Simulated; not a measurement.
## Field-gradient calculation of W8PS15 (part 1 of 2)

System: W8PS15 (defect cell, 24 atoms in the cell).
Method: DFT, PBE, plane waves, PAW, spin-polarised.

The structure derives from an entry of the Crystallography Open Database. Figures and captions count atoms from 1; the log counts them from 0 in places.

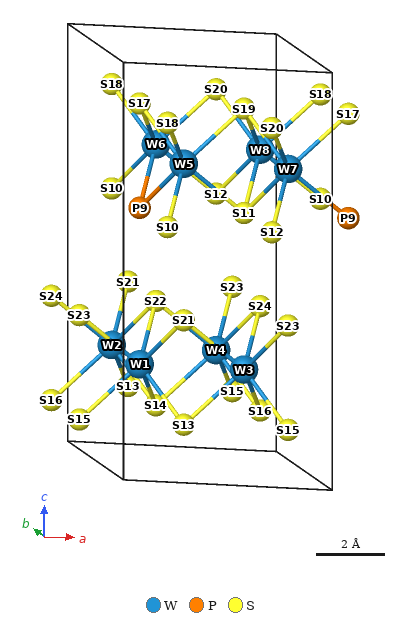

**Figure 1.** The input geometry (ball-and-stick view of the cell of the calculation, seen slightly off an axis; bonded neighbours outside the cell are drawn too; atoms are numbered from 1 in the order of the input). An atom can appear more than once, as a periodic image. Near neighbours in the periodic cell (some may lie outside the picture): W has 6 S at 2.41 Å; W has 1 P at 2.41 Å and 5 S at 2.41 Å; P has 3 W at 2.41 Å; S has 3 W at 2.41 Å.

## Input
```yaml
crystal:
  lattice:
    - [6.36, 0.0, 0.0]
    - [-3.18, 5.507921568, 0.0]
    - [0.0, 0.0, 12.5]
  atoms:
    - { symbol: W, position: [0.1666666666, 0.3333333334, 0.25], spin: 0.2 }
    - { symbol: W, position: [0.1666666666, 0.8333333334, 0.25], spin: 0.2 }
    - { symbol: W, position: [0.6666666666, 0.3333333334, 0.25], spin: 0.2 }
    - { symbol: W, position: [0.6666666666, 0.8333333334, 0.25], spin: 0.2 }
    - { symbol: W, position: [0.3333333334, 0.1666666666, 0.75], spin: 0.2 }
    - { symbol: W, position: [0.3333333334, 0.6666666666, 0.75], spin: 0.2 }
    - { symbol: W, position: [0.8333333334, 0.1666666666, 0.75], spin: 0.2 }
    - { symbol: W, position: [0.8333333334, 0.6666666666, 0.75], spin: 0.2 }
    - { symbol: P, position: [0.1666666666, 0.3333333334, 0.625], spin: 0.2 }
    - { symbol: S, position: [0.1666666666, 0.8333333334, 0.625], spin: 0.2 }
    - { symbol: S, position: [0.6666666666, 0.3333333334, 0.625], spin: 0.2 }
    - { symbol: S, position: [0.6666666666, 0.8333333334, 0.625], spin: 0.2 }
    - { symbol: S, position: [0.3333333334, 0.1666666666, 0.125], spin: 0.2 }
    - { symbol: S, position: [0.3333333334, 0.6666666666, 0.125], spin: 0.2 }
    - { symbol: S, position: [0.8333333334, 0.1666666666, 0.125], spin: 0.2 }
    - { symbol: S, position: [0.8333333334, 0.6666666666, 0.125], spin: 0.2 }
    - { symbol: S, position: [0.1666666666, 0.3333333334, 0.875], spin: 0.2 }
    - { symbol: S, position: [0.1666666666, 0.8333333334, 0.875], spin: 0.2 }
    - { symbol: S, position: [0.6666666666, 0.3333333334, 0.875], spin: 0.2 }
    - { symbol: S, position: [0.6666666666, 0.8333333334, 0.875], spin: 0.2 }
    - { symbol: S, position: [0.3333333334, 0.1666666666, 0.375], spin: 0.2 }
    - { symbol: S, position: [0.3333333334, 0.6666666666, 0.375], spin: 0.2 }
    - { symbol: S, position: [0.8333333334, 0.1666666666, 0.375], spin: 0.2 }
    - { symbol: S, position: [0.8333333334, 0.6666666666, 0.375], spin: 0.2 }
magnetization:
  spin_polarized: true
kpoints:
  mp_grid: { grid: [4, 4, 2] }
scf:
  occupations: { method: fermi_dirac, width: 0.01 }
  convergence: { dr2_threshold: 1.0e-08 }
hamiltonian:
  xc: pbe
  pseudopotentials: { kind: paw }
output:
  forces: true
  stress: true
  populations: true
  efg: { quadrupole_moments_barn: { S: -0.0694 }, contact_densities: true }
accuracy: high
```

Run on 4 threads of Arm Neoverse N1, 24 GiB of memory available, shared host.

Command:
```bash
dft run input.yaml --threads 4 --pin off --max-ram 8192MiB --backend cpu --events-out ev --progress --plain --runs-dir out
```

## Output
```
Warning: output.stress: scf.convergence.dr2_threshold = 1e-8 eV is looser than the 2.4e-9 eV advised for a printed stress (1e-10 eV for each atom of the cell: 24). What an SCF threshold leaves in a stress goes as its square root, and in the free energy as the threshold itself, and one threshold admits the most on a small cell: of the crystals measured, under no hybrid functional and no lock of the moments, on runs that ended without the residual-converged pass, on stresses that held no estimate of that error, the worst erred by over 100 MPa in a component at 1e-7 eV an atom and by under 5 at 1e-10. Set scf.convergence.dr2_threshold to 2.4e-9 eV or tighter. The threshold is an SCF's pass mark: one that does not reach it within its budget of iterations ends unconverged, or closes short of it on a stop that the run arms, and scf.convergence.dr2_threshold's page says what that costs each kind of run
W: output.efg is read without spin–orbit coupling, which moves field gradients at and beside such atoms by some per cent and up to a factor of two; PAW files take it under magnetization.noncollinear and magnetization.spin_orbit
Engine: dft, aarch64-unknown-linux-gnu
Pseudopotentials: kind: paw
Pseudopotential: W, paw, valence charge 14, recommended cutoff 420 eV (normal), W.paw
Pseudopotential: P, paw, valence charge 5, recommended cutoff 420 eV (normal), P.paw
Pseudopotential: S, paw, valence charge 6, recommended cutoff 420 eV (normal), S.paw
Functional definition: PBE
  parameter kappa = 0.804
  parameter beta = 0.06672455060314922
  exchange = pbe_x(kappa = kappa, mu = beta*pi^2/3)
  correlation = pbe_c(beta = beta)
Crystal: 24 atoms, lattice volume = 437.880 Å³
Basis set: ecut = 420 eV, 8585 PW (Γ), exchange–correlation on 100×100×192 points (8 copies of the dense FFT grid, shifted against one another)
Bands: 130, of which v1, the nominal top of the filled ones, is band 104 counted from 1 (103 counted from 0)
Symmetry: 6 space group operations
Space group: P3m1 (ITA 156), of the structure as read, at distance tolerance 7.6e-5 Å
Magnetic group: BNS 156.49 (UNI 1279), of the structure as read, at distance tolerance 7.6e-5 Å
k-points: 8 of 32 (time reversal used)
Non-local potential: W, projectors of the file, l = 0: 3, l = 1: 2, l = 2: 2, l = 3: 1
Non-local potential: P, projectors of the file, l = 0: 2, l = 1: 2, l = 2: 2
Non-local potential: S, projectors of the file, l = 0: 2, l = 1: 2, l = 2: 2
PAW form: soft (Blöchl's): semilocal exchange-correlation on the pseudo side does not see the compensation charge
PAW one-centre angular grid: W, 590 points (default); XC on 64 Gauss nodes
PAW one-centre angular grid: P, 110 points (default); XC on 64 Gauss nodes
PAW one-centre angular grid: S, 110 points (default); XC on 64 Gauss nodes
Starting moments: Σ|m| = 4.8 μB on 24 of 24 sites
Initial wavefunctions: pseudopotential atomic-orbital guess
Functional: x = pbe(κ = 0.804, μ = 0.2195149727645171), c = pbe(β = 0.06672455060314922)
SCF iter   1: F=—  HF=-97374.047769 eV  |F-HF|=—  |Δ(HF+E_count)|=         —  Δρ=2.19e-2 (↑2.14e-2 ↓2.19e-2)  dr2=1.04e1  dr2_m=1.93e-1  M=0.062 μB ∫|m|=0.136 μB  β_m=0.30  ethr=3.10e-3  ⟨swp⟩=6.2  Hψ=8790  notcnv=0  defer=1
Mixer restart at iter 1: flushing history
preconditioner: auto → Resta (q_TF=auto, 2.408 Å⁻¹)  ε∞=7.0  [insulator: Δε(μ)=0.254 eV  Ē_g=8.687 eV  σ=0.010 eV  W_gap=0.67  n_scr=110 (ndim 8)  ℏωp=21.2 eV  f_vac=0.004  D(μ)=4.18/eV (n_scr^D=22)  ε∞_Penn≈7.0]
spin=Collinear: Resta preconditioning applied to the charge; magnetization (m = ρ↑ − ρ↓) channel mixes plain (no charge-response kernel on spin).
SCF iter   2: F=—  HF=-97378.446944 eV  |F-HF|=—  |Δ(HF+E_count)|=    4.40e0  Δρ=1.63e-2 (↑1.58e-2 ↓1.63e-2)  dr2=5.41e0  dr2_m=9.49e-2  M=0.061 μB ∫|m|=0.110 μB  β_m=0.65  ethr=3.10e-3  ⟨swp⟩=2.0  Hψ=2511  notcnv=0  defer=306
SCF iter   3: F=—  HF=-97383.145430 eV  |F-HF|=—  |Δ(HF+E_count)|=    4.70e0  Δρ=2.63e-3 (↑2.63e-3 ↓2.62e-3)  dr2=1.24e-1  dr2_m=5.59e-5  M=-0.002 μB ∫|m|=0.013 μB  β_m=0.82  ethr=2.61e-3  ⟨swp⟩=2.6  Hψ=3289  notcnv=0  defer=311
SCF iter   4: F=—  HF=-97383.150732 eV  |F-HF|=—  |Δ(HF+E_count)|=   5.30e-3  Δρ=6.78e-4 (↑6.67e-4 ↓6.78e-4)  dr2=2.10e-2  dr2_m=1.67e-6  M=-0.001 μB ∫|m|=0.004 μB  β_m=0.84  ethr=5.98e-5  ⟨swp⟩=3.0  Hψ=3656  notcnv=0  defer=310
SCF iter   5: F=—  HF=-97383.152679 eV  |F-HF|=—  |Δ(HF+E_count)|=   1.95e-3  Δρ=2.25e-4 (↑2.25e-4 ↓2.21e-4)  dr2=2.35e-3  dr2_m=4.81e-7  M=-0.001 μB ∫|m|=0.001 μB  β_m=0.92  ethr=1.01e-5  ⟨swp⟩=2.0  Hψ=3073  notcnv=0  defer=310
SCF iter   6: F=—  HF=-97383.154339 eV  |F-HF|=—  |Δ(HF+E_count)|=   1.66e-3  Δρ=7.23e-5 (↑6.99e-5 ↓7.23e-5)  dr2=1.48e-4  dr2_m=3.83e-8  M=-0.000 μB ∫|m|=0.000 μB  β_m=0.96  ethr=1.14e-6  ⟨swp⟩=2.0  Hψ=3177  notcnv=0  defer=310
SCF iter   7: F=—  HF=-97383.154622 eV  |F-HF|=—  |Δ(HF+E_count)|=   2.83e-4  Δρ=2.47e-5 (↑2.42e-5 ↓2.47e-5)  dr2=1.95e-5  dr2_m=8.43e-10  M=-0.000 μB ∫|m|=0.000 μB  β_m=0.98  ethr=7.13e-8  ⟨swp⟩=2.0  Hψ=3222  notcnv=0  defer=310
SCF iter   8: F=—  HF=-97383.154642 eV  |F-HF|=—  |Δ(HF+E_count)|=   1.97e-5  Δρ=7.32e-6 (↑7.32e-6 ↓7.25e-6)  dr2=1.31e-6  dr2_m=1.33e-10  M=-0.000 μB ∫|m|=0.000 μB  β_m=0.99  ethr=9.42e-9  ⟨swp⟩=2.1  Hψ=3224  notcnv=0  defer=310
SCF iter   9: F=—  HF=-97383.154645 eV  |F-HF|=—  |Δ(HF+E_count)|=   2.99e-6  Δρ=2.12e-6 (↑2.12e-6 ↓2.10e-6)  dr2=1.14e-7  dr2_m=9.36e-12  M=-0.000 μB ∫|m|=0.000 μB  β_m=0.99  ethr=6.34e-10  ⟨swp⟩=2.1  Hψ=3226  notcnv=0  defer=310
SCF iter  10: F=—  HF=-97383.154645 eV  |F-HF|=—  |Δ(HF+E_count)|=   2.14e-7  Δρ=6.64e-7 (↑6.64e-7 ↓6.63e-7)  dr2=1.60e-8  dr2_m=2.93e-13  M=-0.000 μB ∫|m|=0.000 μB  β_m=1.00  ethr=5.51e-11  ⟨swp⟩=2.2  Hψ=3226  notcnv=0  defer=310
SCF iter  11: F=—  HF=-97383.154645 eV  |F-HF|=—  |Δ(HF+E_count)|=   1.53e-8  Δρ=2.06e-7 (↑2.04e-7 ↓2.06e-7)  dr2=1.44e-9  dr2_m=7.03e-14  M=0.000 μB ∫|m|=0.000 μB  β_m=1.00  ethr=7.73e-12  ⟨swp⟩=2.0  Hψ=3192  notcnv=0  defer=310
SCF iter  12: F=-97383.154645 eV  HF=-97383.154645 eV  |F-HF|=2.33e-10  |Δ(HF+E_count)|=   1.38e-9  Δρ=8.16e-8 (↑8.10e-8 ↓8.16e-8)  dr2=3.24e-10  dr2_m=2.58e-15  M=-0.000 μB ∫|m|=0.000 μB  ethr=1.00e-12  ⟨swp⟩=9.4  Hψ=9459  notcnv=0
SCF 1 converged in 12 iterations: F = -97383.154645 eV  dr2 = 3.24e-10
  greatest PAW one-centre occupation: 1.000 electrons in one spin orbital (limit 2), on the W atom at site 7 (counted from 0), in its partial waves of l = 0
```

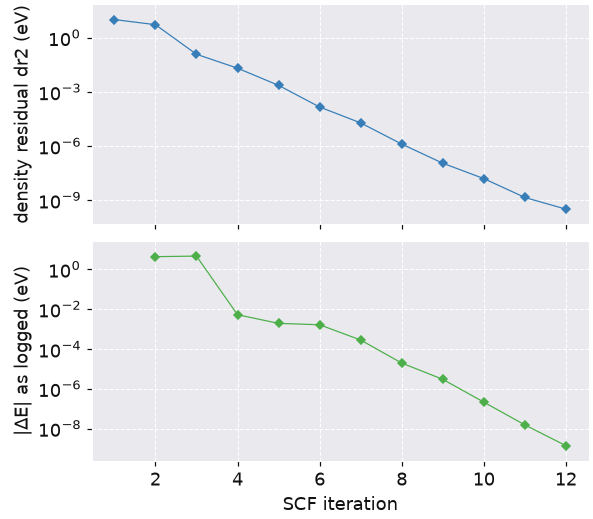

**Figure 2.** Convergence of the self-consistent field: density residual dr2 and size of the energy change against the SCF iteration. The residual falls at every step.

```
WARN: the starting moments were not kept: the SCF closed with an absolute magnetisation of 1.6e-7 μB, where they sum to 4.8 μB in size (24 sites). That is at most 0.1 of that sum. Measured as dr2_m measures the in/out step, that magnetisation stands 3.9e-16 eV from none, at or under the dr2_threshold of 1.0e-8 eV: it is no larger than a step whose dr2_m would equal this threshold. The system may hold no moment; this SCF shows only that its start led to no more than that. To try another start: raise the starting moments (crystal.atoms[].spin, magnetization.per_species, magnetization.initial_magnetization, or on a non-collinear deck that types none of these the spinor_matrix: blocks that start its atoms; where the total moment is fixed, keep their sum and leave initial_magnetization as it is; typed ones take the place of any that the run laid by itself, positive ones on a crystal's lanthanoids without a Hubbard term where scf.initial_density.shell_occupations: [] is typed) or, if the notice of its spin-set hold's release reads "site moments contracting" or "site moments show no strong build", lengthen the hold (scf.mixing.spin_hold: { on: { confirm: 4 } }). Each may lead to a state that holds a moment. A second SCF, from the converged charge density, with the starting moments and any scf.initial_density.shell_occupations laid on it anew, would have followed, and was not run: the deck does not ask for one (magnetization.retry_lost_moments is false, the default). To let it run, set magnetization.retry_lost_moments: true and run the deck again, where that key's refused combinations let it; where memory then withholds it, that run's warning says so.
SCF converged after 12 iterations
Magnetization: -0.0000 μB (103.5000 up, 103.5000 down)
Absolute magnetization: 0.0000 μB (∫|ρ↑−ρ↓|, with the PAW one-centre terms)
Spin contamination: 0.0000 ħ² per cell (⟨S²⟩ above its minimum at these occupations)
Per-site moments (μB) at R_I (Å): [(5.4282348488808224e-9, 0.9944763545300482), (7.90247113215792e-9, 0.9944763545300482), (7.902471169539502e-9, 0.9944763545300482), (7.902471222871418e-9, 0.9944763545300482), (-1.7425734969140855e-9, 0.9944763545300482), (-1.742573508183545e-9, 0.9944763545300482), (-1.7425734898021944e-9, 0.9944763545300482), (-6.241906904157891e-9, 0.9944763545300482), (5.705849695756469e-10, 0.9944763545300482), (-1.5399474670755316e-9, 0.9944763545300482), (-1.5399475303460262e-9, 0.9944763545300482), (-1.5399474383249154e-9, 0.9944763545300482), (-1.887820903436657e-9, 0.9944763545300482), (-1.8878209667926235e-9, 0.9944763545300482), (-1.887820884152598e-9, 0.9944763545300482), (-2.105690347865715e-9, 0.9944763545300482), (2.6261330563876766e-10, 0.9944763545300482), (-7.117851351406425e-10, 0.9944763545300482), (-7.117851833913348e-10, 0.9944763545300482), (-7.117851045769517e-10, 0.9944763545300482), (-2.4743927990917613e-9, 0.9944763545300482), (-2.474392863877819e-9, 0.9944763545300482), (-2.4743927753994706e-9, 0.9944763545300482), (-2.6512622273106017e-9, 0.9944763545300482)]
Free energy (F): -97383.154645 eV
Harris-Foulkes:  -97383.154645 eV  (|F-HF|=2.33e-10)
Internal energy: -97383.152687 eV  (E = F + TS)
E sigma→0 (E₀):  -97383.153666 eV
Entropy (-TS):   -0.001958 eV (-0.082 meV/atom)
Fermi energy:    10.808980 eV
--- Per-component energies (eV) ---
  E_band       = -1581.309393
  E_kinetic    = 5294.405821
  E_local      = -14554.885567  (includes V_loc(G=0)·N_el)
  E_nonlocal   = 464.405866
  E_hartree    = 5795.857443
  E_xc         = -3661.547629
  E_vxc        = -3293.503756  (∫ρ·V_xc dr)
  E_paw        = -78074.214622  (= ΣΔE_a)
  E_vpaw       = -1083.444969  (= ΣTr[D̂ρ^β])
  E_aug_tail   = -0.000475  (compensation charges beyond the density's cutoff)
  E_ewald      = -12647.173522
  E_smearing   = -0.001958  (= −TS)
  E_closure    = -0.000000  (closes the sum)
  Σ components = -97383.154645   (vs F -97383.154645, Δ=0.00e0)
--- Forces (eV/Å), atoms counted from 1 ---
  atom   1  W      0.00000000     0.00000000     0.03270743
  atom   2  W      0.01011151     0.00583788     0.06308059
  atom   3  W      0.00000000    -0.01167576     0.06308059
  atom   4  W     -0.01011151     0.00583788     0.06308059
  atom   5  W     -0.04092242     0.02362657    -0.06954430
  atom   6  W     -0.00000000    -0.04725314    -0.06954430
  atom   7  W      0.04092242     0.02362657    -0.06954430
  atom   8  W     -0.00000000     0.00000000    -0.03014699
  atom   9  P     -0.00000000     0.00000000    -0.32626034
  atom  10  S      0.00950603     0.00548831     0.03501147
  atom  11  S      0.00000000    -0.01097662     0.03501147
  atom  12  S     -0.00950603     0.00548831     0.03501147
  atom  13  S      0.00146949    -0.00084841    -0.13505816
  atom  14  S     -0.00000000     0.00169682    -0.13505816
  atom  15  S     -0.00146949    -0.00084841    -0.13505816
  atom  16  S     -0.00000000    -0.00000000    -0.13543280
  atom  17  S      0.00000000     0.00000000     0.09935245
  atom  18  S     -0.18490014    -0.10675214     0.05408797
  atom  19  S      0.00000000     0.21350429     0.05408797
  atom  20  S      0.18490014    -0.10675214     0.05408797
  atom  21  S     -0.06057854     0.03497504     0.14146725
  atom  22  S      0.00000000    -0.06995008     0.14146725
  atom  23  S      0.06057854     0.03497504     0.14146725
  atom  24  S      0.00000000    -0.00000000     0.09263463
  max |Σ_I F_I| component: 1.11e-5 eV/Å
--- Stress (GPa, compression-positive) ---
        2.699557      -0.000000      -0.000000
       -0.000000       2.699557      -0.000000
       -0.000000      -0.000000       2.383327
  P = ⅓ Tr σ = 2.5941 GPa (25.941 kbar)
```
